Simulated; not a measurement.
# Co: what the fields show

Input

```
crystal:
  lattice:
    - [2.4873648738, 0.0, 0.0]
    - [-1.2436824369, 2.1541211692, 0.0]
    - [0.0, 0.0, 4.0632895034]
  atoms:
    - { symbol: Co, position: [0.3333333333, 0.6666666667, 0.740139], spin: 2.0 }
    - { symbol: Co, position: [0.6666666667, 0.3333333333, 0.259861], spin: 2.0 }
hamiltonian:
  xc: pbesol
  pseudopotentials: { kind: paw }
  dispersion: d4
magnetization:
  spin_polarized: true
kpoints:
  mp_grid: { grid: [12, 12, 7] }
scf:
  occupations: { method: fermi_dirac, width: 0.05 }
output:
  forces: true
  stress: true
  eigenvalues: true
  write_density: true
  write_potential: true
  elf: true
  volumetric_format: npy
relax:
  f_tol: 0.01
  max_steps: 40
  cell: { stress_tol: 0.05 }
```

Command:

```sh
dft run input.yaml --threads 2 --pin off --max-ram 5632MiB --backend cpu --events-out ev --progress --plain --runs-dir out
```

Below, planes, directions and counts refer to the conventional cell (a = 2.44 Å, b = 2.44 Å, c = 3.95 Å, α = 90.00°, β = 90.00°, γ = 120.00°).

The fields are those of the run's last geometry, not of the input's.

Space group P6₃/mmc; a structure from a database of computed crystals, not necessarily the ambient phase; spin-polarised.

The calculation used Kohn-Sham DFT of a periodic cell, PBEsol with D4, built-in PAW.

In a PAW calculation such maps are meaningful between the atoms, not at the nuclei.

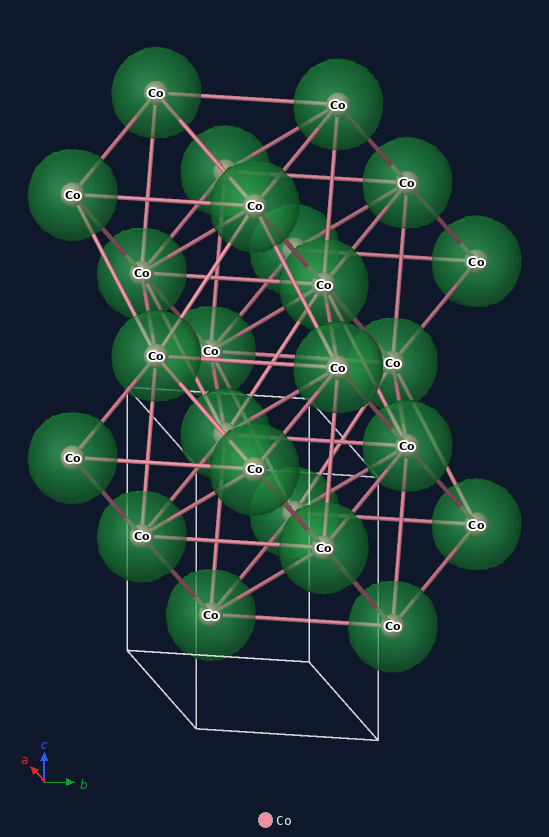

Figure 1. Isosurfaces of the spin density at +0.4 (green) and −0.4 e/Å³ (red), seen at an oblique angle. Sticks mark near contacts.

### Where is the spin, and how is it ordered?

The spin density sits on Co: +1.6 μB (×2) in one cell of 2 atoms: parallel moments (a ferromagnetic arrangement) in this solution. The cell of the calculation (2 atoms) carries 3.1 μB of net spin moment. Only one sign reaches the isovalue.

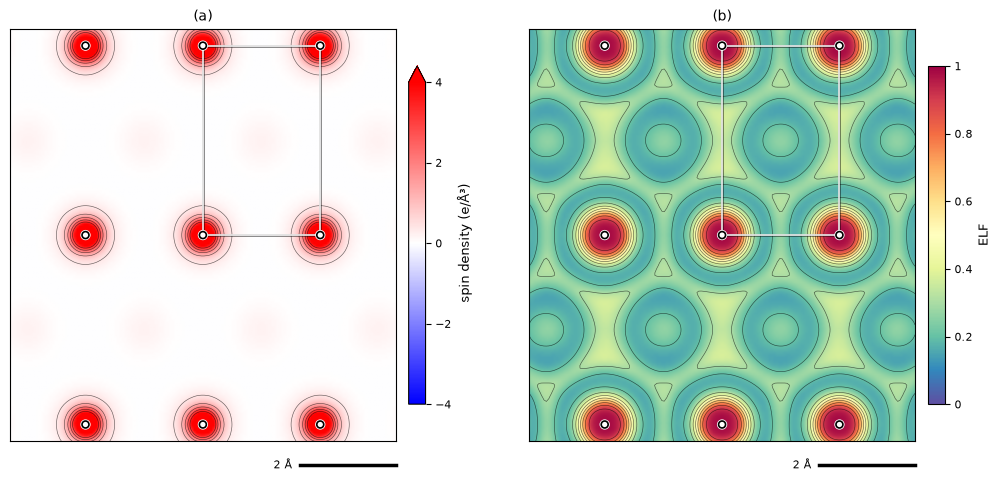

Figure 2. (a) spin density; (b) ELF on the (010) plane of the conventional cell. Circles mark the nuclei in the plane (Co).

### Read the bonding off the picture.

The plane passes through Co nuclei.
Atoms just off the plane (Co, 0.7 Å away) can leave unmarked features too.
Co–Co (2.44 Å): the ELF is about 0.25 at the midpoint; no shared electron pair shows on this line.
The features right at Co lie inside the PAW spheres, where the map follows smoothed inner orbitals and isn't to be read closely.

### Does the calculation give a band gap?

It is metallic or semimetallic at this level of theory: no gap opens.

Cost: the PBEsol+D4 cell relaxation behind this (2 atoms in its input) needed 41 s on 2 threads of Arm Neoverse V1, with a peak memory of 0.38 GiB. The host was shared with other jobs. The program was a development build.
